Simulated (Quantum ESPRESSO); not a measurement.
# Where the states of a LiPb(100) film live

A film of LiPb (space group R3̄m) with (100) faces that both end in Li, which leaves the slab with another make-up than the crystal, 7 atomic planes thick (a = 3.542 Å in the plane). The left map weighs each state by its share in the outer layers of one face and the vacuum above them, the right one by its share in a slice in the middle. Computed with PBEsol in Quantum ESPRESSO (a plane-wave cutoff of 544 eV and 10 × 10 × 1 k-points). Zero is the Fermi level.

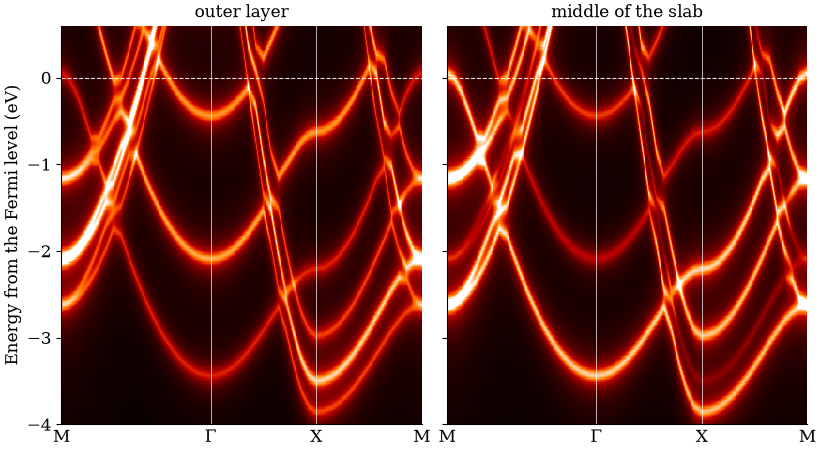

**Which states would you call surface states, and how can you tell?** Those with their weight in the outer layers and next to none in the middle, such as the level at −3.50 eV at X. With only 7 planes, though, a film level with a node in the middle can look much the same.

**Why are there so many separate lines?** The slab is 7 atomic planes thick, so each bulk band appears as a bundle of standing waves across the film.

Levels at the labelled points that keep to the outer layers:

| point | energy (eV) | weight in the two outer regions (%) | weight in the middle region (%) |
| --- | --- | --- | --- |
| X | −3.50 | 86 | 10 |

For comparison, half of all levels shown have more than 47 % of their weight in the outer regions and more than 52 % in the middle one. In a film of 7 planes other surface states can reach the middle too and so miss this list.

For this picture levels are drawn 140 meV wide (full width at half height), and joined by number between the computed points, so a crossing can look like a narrow gap; bright means much weight. Each panel has its own colour scale. Whether LiPb takes this crystal structure at room conditions isn't tested here. Spin–orbit coupling is left out. It splits the 6p states of Pb by over 1 eV, so the real states there look different.

Measured cost of this study's runs, whether or not they are used above (Quantum ESPRESSO's pw.x, PBEsol, Li4Pb3, 7 atoms, cutoff 544.2 eV), all on 4 MPI ranks of Intel Xeon Platinum 8488C (Sapphire Rapids), shared host:

| run | k-mesh | wall time |
| --- | --- | --- |
| SCF | 10×10×1 | 58 s |
| bands at fixed density | – | 2.1 min |

Each time is that of one step. Some steps read the files of earlier runs, which need not all be listed here.

[This study's Quantum ESPRESSO runs used version 7.5.]
